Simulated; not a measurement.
# Relaxation around Bi on the Mg site in MgO

Bi on the Mg site in MgO, a crystal with space group Fm3̄m: charge state −1, in a supercell of 54 atoms. The atoms were relaxed with r²SCAN.

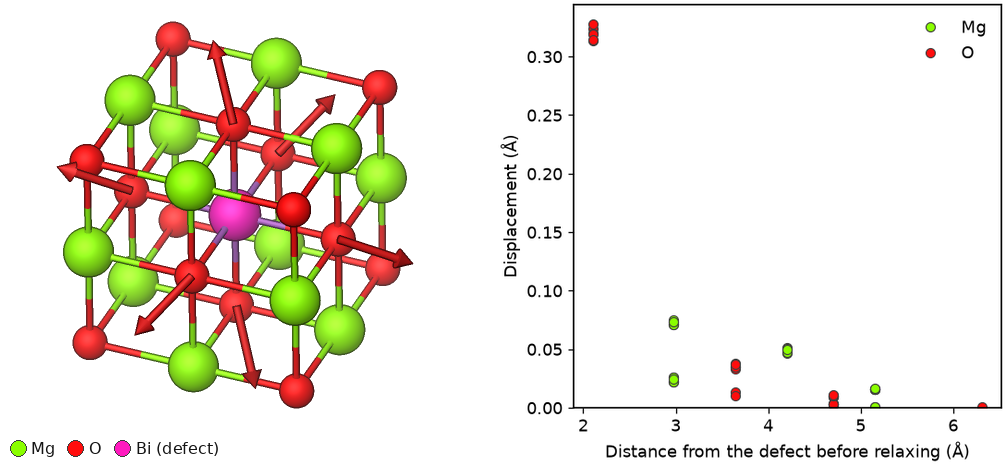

Left: the surroundings of the defect before relaxing, with arrows 5 times as long as the displacements. Right: how far each other atom moves.

The nearest neighbours of the Bi atom are six O. Their distance from it grows from 2.10 to 2.37 Å on average. The largest displacement of another atom is 0.33 Å; beyond 4.5 Å, half the shortest distance between a defect and its periodic image, no atom moves by more than 0.02 Å.

Cost of the run (relaxation of atoms, r2SCAN, Mg26BiO27, 54 atoms, charge -1, k-mesh 1×1×1, cutoff 500 eV): 1.8 min of wall time on 4 threads of Arm Neoverse V1, shared host.
